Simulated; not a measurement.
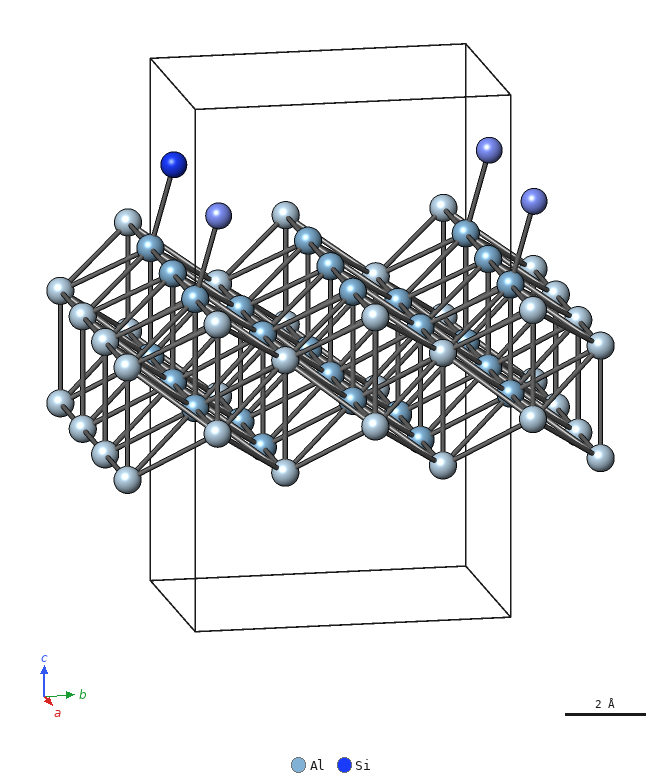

*The structure as given in the input (ball-and-stick view of the cell of the calculation, with the vacuum cut short, seen slightly off an axis; neighbours outside the cell are drawn fainter). An atom can appear more than once, as a periodic image.*

## Geometry relaxation of Al$_{16}$Si

Al$_{16}$Si (slab, 17 atoms in the cell), computed with DFT PBE, scalar-relativistic, plane waves, PAW, PAW set soft_1, no spin polarisation.

The structure derives from an entry of the Crystallography Open Database. The input holds or restrains some coordinates. Forces given for the steps count only the free coordinates.

The input:
```yaml
crystal:
  lattice:
    - [5.7135165838, 0.0, 0.0]
    - [0.0, 8.0801326416, 0.0]
    - [0.0, 0.0, 19.7432786844]
  atoms:
    - { symbol: Al, position: [0.25, 0.25, 0.2026005946] }
    - { symbol: Al, position: [0.25, 0.75, 0.2026005946] }
    - { symbol: Al, position: [0.75, 0.25, 0.2026005946] }
    - { symbol: Al, position: [0.75, 0.75, 0.2026005946] }
    - { symbol: Al, position: [0.0, 0.0, 0.2749482107] }
    - { symbol: Al, position: [0.0, 0.5, 0.2749482107] }
    - { symbol: Al, position: [0.5, 0.0, 0.2749482107] }
    - { symbol: Al, position: [0.5, 0.5, 0.2749482107] }
    - { symbol: Al, position: [0.25, 0.25, 0.349546641] }
    - { symbol: Al, position: [0.25, 0.75, 0.349546641] }
    - { symbol: Al, position: [0.75, 0.25, 0.349546641] }
    - { symbol: Al, position: [0.75, 0.75, 0.349546641] }
    - { symbol: Al, position: [0.0, 0.0, 0.4175232906] }
    - { symbol: Al, position: [0.0, 0.5, 0.4175232906] }
    - { symbol: Al, position: [0.5, 0.0, 0.4175232906] }
    - { symbol: Al, position: [0.5, 0.5, 0.4175232906] }
    - { symbol: Si, position: [0.0833333333, 0.0625, 0.5306388854] }
basis:
  ecutwfc: 420
kpoints:
  mp_grid: { grid: [5, 4, 1] }
hamiltonian:
  xc: pbe
  pseudopotentials: { kind: paw, paw: { folder: soft_1 } }
scf:
  occupations: { method: gaussian, width: 0.1 }
output:
  forces: true
  eigenvalues: true
relax:
  adjacent_minimum: "off"
  f_tol: 0.025
  max_steps: 16
  constraints:
    - { sites: [0, 1, 2, 3, 4, 5, 6, 7, 8, 9, 10, 11, 12, 13, 14, 15] }
    - { sites: [16], fix: xy }
efield:
  axis: 3
  dipole_correction: true
  ramp_width: 0.04
```

Command:
```bash
dft run input.yaml --threads 2 --pin off --max-ram 6144MiB --backend cpu --events-out ev --progress --plain --runs-dir out
```

Output:
```
Engine: dft, aarch64-unknown-linux-gnu
Pseudopotentials: kind: paw
Pseudopotential: Al, paw, valence charge 3, recommended cutoff 420 eV (normal), [file]
Pseudopotential: Si, paw, valence charge 4, recommended cutoff 420 eV (normal), [file]
Functional definition: PBE
  parameter kappa = 0.804
  parameter beta = 0.06672455060314922
  exchange = pbe_x(kappa = kappa, mu = beta*pi^2/3)
  correlation = pbe_c(beta = beta)
Crystal: 17 atoms, lattice volume = 911.468 Å³
Basis set: ecut = 420 eV, 17897 PW (Γ), exchange–correlation on 80×120×270 points (8 copies of the dense FFT grid, shifted against one another)
Bands: 43, of which v1, the nominal top of the filled ones, is band 26 counted from 1 (25 counted from 0)
Symmetry: 1 space group operations
Space group: P1 (ITA 1), of the structure as read, at distance tolerance 9.7e-5 Å
k-points: 11 of 20 (time reversal used)
Non-local potential: Al, projectors of the file, l = 0: 2, l = 1: 2, l = 2: 1
Non-local potential: Si, projectors of the file, l = 0: 2, l = 1: 2, l = 2: 1
PAW form: soft (Blöchl's): semilocal exchange-correlation on the pseudo side does not see the compensation charge
PAW one-centre angular grid: Al, 110 points (default); XC on 64 Gauss nodes
PAW one-centre angular grid: Si, 110 points (default); XC on 64 Gauss nodes
Initial density: superposition of atomic densities (neutral atoms: chi_scale 0, normalization atom)
Initial wavefunctions: pseudopotential atomic-orbital guess
Functional: x = pbe(κ = 0.804, μ = 0.2195149727645171), c = pbe(β = 0.06672455060314922)
SCF iter   1: F=—  HF=-9231.647006 eV  |F-HF|=—  |Δ(HF+E_count)|=         —  Δρ=1.77e-2  dr2=2.08e1  ethr=3.10e-3  p=0.000 e·Å  D=2.70e-9 V/Å  ΔV_dip=-0.00 eV  dr2_dipole=2.28e-1  V_vac-E_F(+/−)=6.18/6.18 eV  ⟨swp⟩=10.3  Hψ=3050  notcnv=0
efield: sawtooth ramp at fractional position 0.8466 (placed from the atoms, in the widest stretch of the axis that holds none; the zero of the levels goes with the place), width 0.0400; the density the first Hamiltonian is built on has a dipole p = 0.000 e·Å; the dipole correction subtracts the counter field D = 2.70e-9 V/Å, which shifts the + side's vacuum level by -0.00 eV against the − side's; the planar-averaged density in the ramp window peaks in size at 1.1e-7 e/Å³
preconditioner: auto → LDOS  [metal: Δε(μ)=0.008 eV  Ē_g=6.028 eV  σ=0.100 eV  W_gap=0.04  n_scr=84 (ndim 8)  ℏωp=8.9 eV  f_vac=0.480  D(μ)=8.89/eV (n_scr^D=32)  β→1.0]
SCF iter   2: F=—  HF=-9228.675302 eV  |F-HF|=—  |Δ(HF+E_count)|=    2.97e0  Δρ=9.15e-3  dr2=3.13e0  ethr=3.10e-3  p=-0.237 e·Å  D=-4.71e-2 V/Å  ΔV_dip=0.93 eV  dr2_dipole=1.14e-2  V_vac-E_F(+/−)=4.49/3.56 eV  ⟨swp⟩=3.6  Hψ=1101  notcnv=0  defer=103
SCF iter   3: F=—  HF=-9228.407296 eV  |F-HF|=—  |Δ(HF+E_count)|=   2.68e-1  Δρ=1.43e-3  dr2=7.13e-2  ethr=3.10e-3  p=-0.116 e·Å  D=-2.30e-2 V/Å  ΔV_dip=0.45 eV  dr2_dipole=3.48e-3  V_vac-E_F(+/−)=4.75/4.30 eV  ⟨swp⟩=3.2  Hψ=775  notcnv=0  defer=97
SCF iter   4: F=—  HF=-9228.400199 eV  |F-HF|=—  |Δ(HF+E_count)|=   7.10e-3  Δρ=5.19e-4  dr2=1.17e-2  ethr=1.37e-4  p=-0.136 e·Å  D=-2.70e-2 V/Å  ΔV_dip=0.53 eV  dr2_dipole=3.31e-3  V_vac-E_F(+/−)=4.65/4.11 eV  ⟨swp⟩=2.8  Hψ=892  notcnv=0  defer=84
SCF iter   5: F=—  HF=-9228.399445 eV  |F-HF|=—  |Δ(HF+E_count)|=   7.54e-4  Δρ=2.58e-4  dr2=2.76e-3  ethr=2.24e-5  p=-0.126 e·Å  D=-2.49e-2 V/Å  ΔV_dip=0.49 eV  dr2_dipole=4.41e-4  V_vac-E_F(+/−)=4.61/4.11 eV  ⟨swp⟩=2.5  Hψ=690  notcnv=0  defer=84
SCF iter   6: F=—  HF=-9228.399512 eV  |F-HF|=—  |Δ(HF+E_count)|=   6.64e-5  Δρ=1.23e-4  dr2=7.40e-4  ethr=5.31e-6  p=-0.123 e·Å  D=-2.45e-2 V/Å  ΔV_dip=0.48 eV  dr2_dipole=1.10e-4  V_vac-E_F(+/−)=4.60/4.11 eV  ⟨swp⟩=1.5  Hψ=505  notcnv=0  defer=84
SCF iter   7: F=—  HF=-9228.399506 eV  |F-HF|=—  |Δ(HF+E_count)|=   6.35e-6  Δρ=3.45e-5  dr2=4.63e-5  ethr=1.42e-6  p=-0.122 e·Å  D=-2.42e-2 V/Å  ΔV_dip=0.48 eV  dr2_dipole=2.89e-6  V_vac-E_F(+/−)=4.59/4.11 eV  ⟨swp⟩=2.1  Hψ=578  notcnv=0  defer=84
SCF iter   8: F=-9228.399507 eV  HF=-9228.399506 eV  |F-HF|=5.09e-7  |Δ(HF+E_count)|=   9.49e-7  Δρ=8.91e-6  dr2=2.11e-6  ethr=3.00e-8  p=-0.122 e·Å  D=-2.41e-2 V/Å  ΔV_dip=0.48 eV  dr2_dipole=6.41e-8  V_vac-E_F(+/−)=4.59/4.11 eV  ⟨swp⟩=23.0  Hψ=3702  notcnv=0
SCF 1 converged in 8 iterations: F = -9228.399507 eV  dr2 = 2.11e-6
  greatest PAW one-centre occupation: 0.735 electrons in one spin orbital (limit 2), on the Si atom at site 16 (counted from 0), in its partial waves of l = 0
relax step   1: F+E_penalty+E_count = -9228.39950700 eV  Δ(F+E_penalty+E_count) = +0.000e0 eV  max|allowed force component| = 7.470e-2 eV/Å  Δτ_max = 0.0000 Å  (8 SCF iters, dr2 threshold 1.56e-5 eV, accepted)
Initial density: handed on by an earlier stage of this run
Initial wavefunctions: those handed on with the density
iter 1 solved again at ethr=2.03e-6 eV; its pass at ethr=3.10e-3 eV (dr2=1.06e-3 eV) is discarded
SCF iter   1: F=—  HF=-9228.399967 eV  |F-HF|=—  |Δ(HF+E_count)|=         —  Δρ=1.14e-4  dr2=1.07e-3  ethr=2.03e-6  p=-0.122 e·Å  D=-2.41e-2 V/Å  ΔV_dip=0.48 eV  dr2_dipole=3.63e-4  V_vac-E_F(+/−)=4.59/4.11 eV  ⟨swp⟩=1.0  Hψ=1210  notcnv=0
efield: sawtooth ramp at fractional position 0.8466 (handed on by an earlier solve), width 0.0400; the density the first Hamiltonian is built on has a dipole p = -0.122 e·Å; the dipole correction subtracts the counter field D = -2.41e-2 V/Å, which shifts the + side's vacuum level by +0.48 eV against the − side's; the planar-averaged density in the ramp window peaks in size at 2.4e-6 e/Å³
preconditioner: auto → LDOS  [metal: Δε(μ)=0.048 eV  Ē_g=5.779 eV  σ=0.100 eV  W_gap=0.26  n_scr=84 (ndim 8)  ℏωp=8.9 eV  f_vac=0.501  D(μ)=8.15/eV (n_scr^D=30)  β→1.0]
SCF iter   2: F=—  HF=-9228.399913 eV  |F-HF|=—  |Δ(HF+E_count)|=   5.37e-5  Δρ=4.96e-5  dr2=1.93e-4  ethr=2.03e-6  p=-0.123 e·Å  D=-2.45e-2 V/Å  ΔV_dip=0.48 eV  dr2_dipole=7.65e-5  V_vac-E_F(+/−)=4.59/4.11 eV  ⟨swp⟩=1.5  Hψ=403  notcnv=0
SCF iter   3: F=—  HF=-9228.399905 eV  |F-HF|=—  |Δ(HF+E_count)|=   8.41e-6  Δρ=1.74e-5  dr2=2.18e-5  ethr=3.71e-7  p=-0.122 e·Å  D=-2.43e-2 V/Å  ΔV_dip=0.48 eV  dr2_dipole=6.46e-6  V_vac-E_F(+/−)=4.59/4.11 eV  ⟨swp⟩=1.6  Hψ=487  notcnv=0
SCF iter   4: F=—  HF=-9228.399816 eV  |F-HF|=—  |Δ(HF+E_count)|=   8.85e-5  Δρ=5.57e-6  dr2=1.82e-6  ethr=4.19e-8  p=-0.122 e·Å  D=-2.43e-2 V/Å  ΔV_dip=0.48 eV  dr2_dipole=4.56e-7  V_vac-E_F(+/−)=4.59/4.11 eV  ⟨swp⟩=1.7  Hψ=524  notcnv=0
SCF iter   5: F=-9228.399816 eV  HF=-9228.399816 eV  |F-HF|=5.25e-8  |Δ(HF+E_count)|=   7.81e-8  Δρ=1.62e-6  dr2=8.81e-8  ethr=1.92e-10  p=-0.122 e·Å  D=-2.43e-2 V/Å  ΔV_dip=0.48 eV  dr2_dipole=8.30e-9  V_vac-E_F(+/−)=4.59/4.11 eV  ⟨swp⟩=11.1  Hψ=2704  notcnv=0
SCF 2 converged in 5 iterations: F = -9228.399816 eV  dr2 = 8.81e-8
relax step   2: F+E_penalty+E_count = -9228.39981623 eV  Δ(F+E_penalty+E_count) = -3.092e-4 eV  max|allowed force component| = 1.357e-2 eV/Å  Δτ_max = 0.0070 Å  (5 SCF iters, accepted)
```

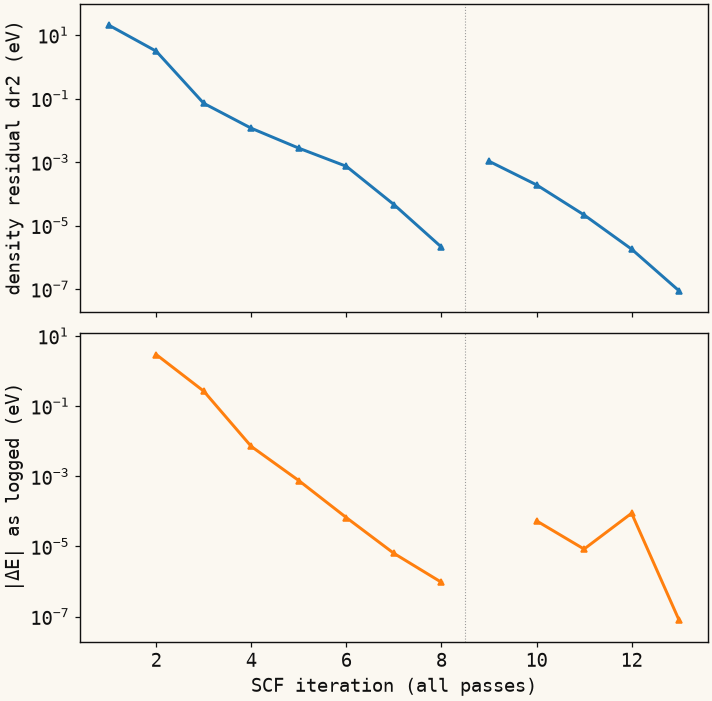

*Convergence of the self-consistent field: density residual dr2 and size of the energy change against the SCF iteration. The dotted lines part the SCF passes of the relaxation: geometry steps, rejected trials and re-solves on a re-selected basis.*

The passes take 8 and 5 iterations.

```
SCF converged after 5 iterations
Free energy (F): -9228.399816 eV
Harris-Foulkes:  -9228.399816 eV  (|F-HF|=5.25e-8)
Internal energy: -9228.358803 eV  (E = F + TS)
E sigma→0 (E₀):  -9228.379310 eV
Entropy (-TS):   -0.041013 eV (-2.413 meV/atom)
Fermi energy:    -0.486564 eV
Dipole field:    D = -0.024339 V/Å  (p = -0.122596 e·Å, saw-weighted, corrected)
Work function:   Φ+ = 4.5899 eV   Φ− = 4.1094 eV
Levels:          The Fermi level and band energies are counted from a zero that moves with the ramp; work functions are not
--- Per-component energies (eV) ---
  E_band       = -230.161686
  E_kinetic    = 369.162013
  E_local      = -7446.055231  (includes V_loc(G=0)·N_el)
  E_nonlocal   = 185.788718
  E_hartree    = 3603.557641
  E_xc         = -640.807673
  E_vxc        = -488.992003  (∫ρ·V_xc dr)
  E_paw        = -8020.472100  (= ΣΔE_a)
  E_vpaw       = -56.228044  (= ΣTr[D̂ρ^β])
  E_aug_tail   = 0.000014  (compensation charges beyond the density's cutoff)
  E_efield     = 0.001492  (sawtooth field / dipole correction)
  E_vefield    = -0.961744  (∫n·V_field dr)
  E_ewald      = 2720.466324
  E_smearing   = -0.041013  (= −TS)
  E_closure    = 0.000000  (closes the sum)
  Σ components = -9228.399816   (vs F -9228.399816, Δ=0.00e0)
--- Forces (eV/Å), atoms counted from 1 ---
  atom   1  Al     0.01346946     0.01277436     0.17353517
  atom   2  Al     0.00993552    -0.01743465     0.19972004
  atom   3  Al    -0.05613106    -0.00177045     0.20466627
  atom   4  Al    -0.03923259     0.01899387     0.24803955
  atom   5  Al    -0.01105985     0.02613403    -0.12733327
  atom   6  Al     0.00452495    -0.00137766    -0.19201629
  atom   7  Al    -0.03669954    -0.01128076    -0.19944896
  atom   8  Al     0.05256134     0.02015033    -0.21970327
  atom   9  Al     0.00702589    -0.00354722     0.01371510
  atom  10  Al     0.01648471    -0.00956728    -0.04837527
  atom  11  Al    -0.07747975     0.00694214    -0.08004916
  atom  12  Al    -0.05413225     0.02727187    -0.02470415
  atom  13  Al    -0.42246984    -0.28929864    -0.74192649
  atom  14  Al     0.02026196    -0.09286405     0.16632681
  atom  15  Al    -0.22937870     0.10872707     0.63054893
  atom  16  Al    -0.00234505    -0.00641095     0.01062415
  atom  17  Si     0.80465318     0.21256062    -0.01357340
  max |Σ_I F_I| component: 4.58e-5 eV/Å
--- Band table (eV; the first three rows and the last of 11) ---
  k-point 0: bands = ["-10.7016", "-8.6540", "-8.4383", "-8.3872", "-7.3784", "-6.2714", "-6.2313", "-6.0957", "-5.8583", "-4.6898", "-4.2632", "-4.2245", "-4.0334", "-3.9045", "-3.8895", "-3.8265", "-2.8513", "-2.7015", "-2.5515", "-2.1742", "-2.1183", "-1.8503", "-1.4558", "-1.2954", "-1.0159", "-0.9589", "-0.7872", "-0.5316", "-0.1689", "0.2197", "0.2704", "0.8834", "1.1892", "1.2551", "1.3707", "1.5683", "1.6245", "1.7393", "1.8394", "1.8883", "2.2083", "2.9311", "3.1466"]
  k-point 1: bands = ["-10.5621", "-9.4571", "-8.3824", "-7.6429", "-7.1209", "-6.7058", "-6.1298", "-6.0929", "-5.0659", "-5.0268", "-4.9746", "-4.5652", "-3.9715", "-3.7685", "-3.7067", "-3.4115", "-3.0837", "-3.0653", "-2.5291", "-2.4989", "-2.0249", "-1.7185", "-1.5812", "-1.1739", "-0.7946", "-0.5909", "-0.5206", "-0.4531", "0.2127", "0.2746", "0.3530", "0.4579", "0.5784", "0.6816", "0.9962", "1.2965", "1.4324", "1.9812", "2.1979", "2.4045", "2.4772", "2.6941", "2.7201"]
  k-point 2: bands = ["-10.1619", "-10.1274", "-8.2339", "-7.7278", "-6.9975", "-5.7370", "-5.7271", "-5.6927", "-5.6887", "-5.6724", "-5.6607", "-4.6043", "-4.2300", "-3.4489", "-3.3578", "-3.3467", "-3.3436", "-3.0830", "-3.0343", "-1.7890", "-1.5913", "-1.4198", "-1.4114", "-1.3380", "-1.3345", "-1.0505", "-0.6086", "-0.5047", "-0.2189", "-0.1099", "0.6805", "0.7480", "0.9489", "1.1315", "1.2266", "1.2409", "1.2664", "1.4372", "1.7943", "2.1621", "2.7182", "2.7301", "3.0214"]
  k-point 10: bands = ["-9.8458", "-8.9611", "-8.7501", "-7.9964", "-7.7506", "-7.1548", "-6.6387", "-6.3765", "-6.0664", "-5.7614", "-5.2297", "-4.2848", "-4.0339", "-3.4483", "-3.3068", "-3.2670", "-2.7861", "-2.5270", "-2.0432", "-1.9335", "-1.5770", "-1.1975", "-1.1043", "-0.9356", "-0.8237", "-0.3236", "-0.1843", "-0.0019", "0.3001", "0.5403", "0.6891", "1.0041", "1.2036", "1.3179", "1.4146", "1.6628", "1.7576", "2.0168", "2.1348", "2.1683", "2.7614", "2.8711", "2.9935"]
--- Relaxed structure (2 steps of the walk, 2 accepted, 0 SCFs on fresh bases) ---
  F+E_penalty+E_count = -9228.39981623 eV   max|allowed force component| = 1.357e-2 eV/Å
  atoms:
    - { symbol: Al, position: [0.25, 0.25, 0.20260059459999996] }
    - { symbol: Al, position: [0.25, 0.7499999999999999, 0.20260059459999996] }
    - { symbol: Al, position: [0.75, 0.25, 0.20260059459999996] }
    - { symbol: Al, position: [0.75, 0.7499999999999999, 0.20260059459999996] }
    - { symbol: Al, position: [0.0, 0.0, 0.2749482107] }
    - { symbol: Al, position: [0.0, 0.5, 0.2749482107] }
    - { symbol: Al, position: [0.5, 0.0, 0.2749482107] }
    - { symbol: Al, position: [0.5, 0.5, 0.2749482107] }
    - { symbol: Al, position: [0.25, 0.25, 0.349546641] }
    - { symbol: Al, position: [0.25, 0.7499999999999999, 0.349546641] }
    - { symbol: Al, position: [0.75, 0.25, 0.349546641] }
    - { symbol: Al, position: [0.75, 0.7499999999999999, 0.349546641] }
    - { symbol: Al, position: [0.0, 0.0, 0.41752329059999993] }
    - { symbol: Al, position: [0.0, 0.5, 0.41752329059999993] }
    - { symbol: Al, position: [0.5, 0.0, 0.41752329059999993] }
    - { symbol: Al, position: [0.5, 0.5, 0.41752329059999993] }
    - { symbol: Si, position: [0.0833333333, 0.0625, 0.5302864854482605] }
```

Trajectory as extended XYZ (Å, eV, eV/Å), 2 frames, from step=1 to step=2:
```
17
Lattice="5.7135 0.0000 0.0000 0.0000 8.0801 0.0000 0.0000 0.0000 19.7433" Properties=species:S:1:pos:R:3:forces:R:3 step=1 energy=-9228.39951
Al    1.4284    2.0200    4.0000    0.0128   0.0125   0.1740
Al    1.4284    6.0601    4.0000    0.0096  -0.0171   0.2004
Al    4.2851    2.0200    4.0000   -0.0551  -0.0021   0.2052
Al    4.2851    6.0601    4.0000   -0.0387   0.0192   0.2487
Al    0.0000    0.0000    5.4284   -0.0113   0.0263  -0.1277
Al    0.0000    4.0401    5.4284    0.0043  -0.0015  -0.1922
Al    2.8568    0.0000    5.4284   -0.0361  -0.0111  -0.2000
Al    2.8568    4.0401    5.4284    0.0524   0.0199  -0.2198
Al    1.4284    2.0200    6.9012    0.0073  -0.0037   0.0125
Al    1.4284    6.0601    6.9012    0.0167  -0.0089  -0.0478
Al    4.2851    2.0200    6.9012   -0.0770   0.0065  -0.0797
Al    4.2851    6.0601    6.9012   -0.0539   0.0277  -0.0243
Al    0.0000    0.0000    8.2433   -0.4088  -0.2737  -0.6817
Al    0.0000    4.0401    8.2433    0.0201  -0.0929   0.1666
Al    2.8568    0.0000    8.2433   -0.2275   0.1084   0.6297
Al    2.8568    4.0401    8.2433   -0.0023  -0.0065   0.0109
Si    0.4761    0.5050   10.4766    0.7874   0.1973  -0.0747
17
Lattice="5.7135 0.0000 0.0000 0.0000 8.0801 0.0000 0.0000 0.0000 19.7433" Properties=species:S:1:pos:R:3:forces:R:3 step=2 energy=-9228.39982
Al    1.4284    2.0200    4.0000    0.0135   0.0128   0.1735
Al    1.4284    6.0601    4.0000    0.0099  -0.0174   0.1997
Al    4.2851    2.0200    4.0000   -0.0561  -0.0018   0.2047
Al    4.2851    6.0601    4.0000   -0.0392   0.0190   0.2480
Al    0.0000    0.0000    5.4284   -0.0111   0.0261  -0.1273
Al    0.0000    4.0401    5.4284    0.0045  -0.0014  -0.1920
Al    2.8568    0.0000    5.4284   -0.0367  -0.0113  -0.1994
Al    2.8568    4.0401    5.4284    0.0526   0.0202  -0.2197
Al    1.4284    2.0200    6.9012    0.0070  -0.0035   0.0137
Al    1.4284    6.0601    6.9012    0.0165  -0.0096  -0.0484
Al    4.2851    2.0200    6.9012   -0.0775   0.0069  -0.0800
Al    4.2851    6.0601    6.9012   -0.0541   0.0273  -0.0247
Al    0.0000    0.0000    8.2433   -0.4225  -0.2893  -0.7419
Al    0.0000    4.0401    8.2433    0.0203  -0.0929   0.1663
Al    2.8568    0.0000    8.2433   -0.2294   0.1087   0.6305
Al    2.8568    4.0401    8.2433   -0.0023  -0.0064   0.0106
Si    0.4761    0.5050   10.4696    0.8047   0.2126  -0.0136
```

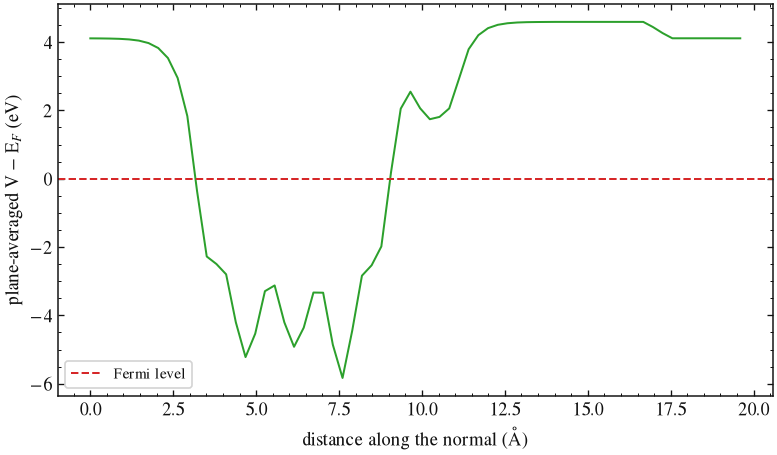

*Plane average of the electrostatic potential energy of an electron across the cell, from the Fermi level.*

The vacuum level lies 4.59 eV above the Fermi level on the upper side and 4.11 eV on the lower.

Summary:

| quantity | value |
| --- | --- |
| outcome | converged under the restraints of the input |
| electrons treated | 52 |
| free energy | −9228.3998 eV |
| work function, top face | 4.59 eV |
| work function, bottom face | 4.11 eV |
| Fermi energy | −0.487 eV |
| gap on the k-point mesh | none (metallic) |
| final volume | 911.47 Å³ |
| work function (upper face) | 4.59 eV |
| largest force (length of the vector) at the end, held atoms and coordinates included | 0.901 eV/Å |
| hardware | 2 threads of Arm Neoverse N1, 98 GiB of memory available, shared host |
| wall time | 78 s (CPU time 2.6 min) |
| peak memory | 1.1 GiB |
